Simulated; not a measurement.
# Which axis? Three views of LiF

LiF (space group P6₃mc, No. 186), with a = 3.029 Å and c = 4.659 Å. Cell and atoms were relaxed with LDA.

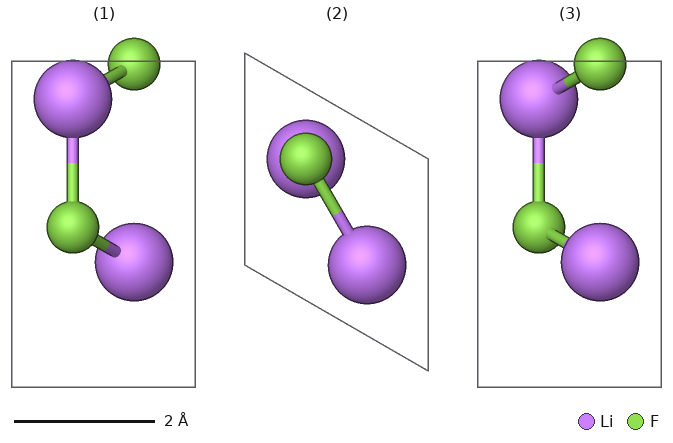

## Questions

1. Which panel looks down c?

## Answers

1. Panel (2). Down c the outline of a hexagonal cell is a rhombus with angles of 60° and 120°, 3.03 Å on a side. The other two show rectangles of 2.62 by 4.66 Å, since a and b make an angle of 120° and so one of them is seen foreshortened.

Atoms that lie behind one another merge in such a view: the 4 balls drawn show at 4 places down a, 4 places down b and 2 places down c.

LiF normally takes another structure (Fm3̄m).

The run (cell relaxation, LDA, LiF, 4 atoms, k-mesh 9×9×6, cutoff 420 eV) took 13 s on 2 threads of Arm Neoverse V2, shared host.
